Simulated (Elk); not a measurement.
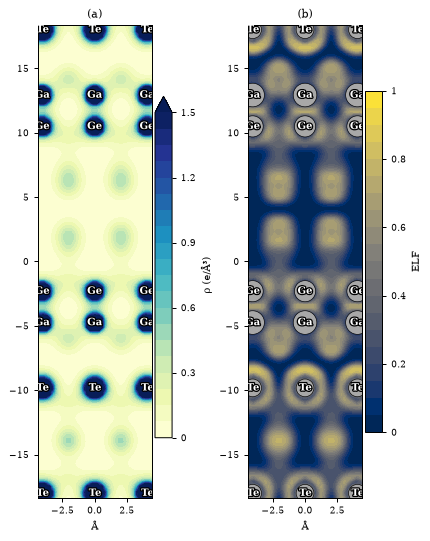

The picture shows: GaGeTe. (a) total electron density; (b) ELF on the (100) plane of the conventional cell. Grey discs cover the atomic cores in the ELF map.

Space group R-3m; a structure from a database of computed crystals, not necessarily the ambient phase.

These are results of Kohn-Sham DFT of a periodic cell, PBEsol, APW+lo converged (Elk), not measurements.

```xyz
18
Lattice="4.0722 0.0000 0.0000 -2.0361 3.5266 0.0000 0.0000 0.0000 36.0147" Properties=species:S:1:pos:R:3 pbc="T T T"
Te    2.0361    1.1755    7.9124
Te    0.0000    2.3511   19.9172
Te    0.0000    0.0000   31.9224
Te    0.0000    0.0000    4.0924
Te    2.0361    1.1755   16.0975
Te    0.0000    2.3511   28.1023
Ge    2.0361    1.1755    0.3998
Ge    0.0000    2.3511   12.4046
Ge    0.0000    0.0000   24.4093
Ge    0.0000    0.0000   11.6054
Ge    2.0361    1.1755   23.6102
Ge    0.0000    2.3511   35.6150
Ga    2.0361    1.1755    2.8358
Ga    0.0000    2.3511   14.8406
Ga    0.0000    0.0000   26.8457
Ga    0.0000    0.0000    9.1690
Ga    2.0361    1.1755   21.1741
Ga    0.0000    2.3511   33.1789
```

### Interpret the plot.

The section cuts through Te, Ge and Ga sites.
Ga–Ge (2.44 Å): ρ at the midpoint is about 0.48 e/Å³; the ELF peaks at about 0.75 between the atoms.
Between the atoms the lowest density in this plane is 0.006 e/Å³.
The ELF also peaks beside Te, away from the bonds: lone-pair regions.

Cost: the PBEsol single point behind this (6 atoms in its input) took 22 min of wall time on 8 threads of Intel Xeon Platinum 8488C (Sapphire Rapids). Launch command: `OMP_NUM_THREADS=8 elk`. The host was shared, so the time is rough.
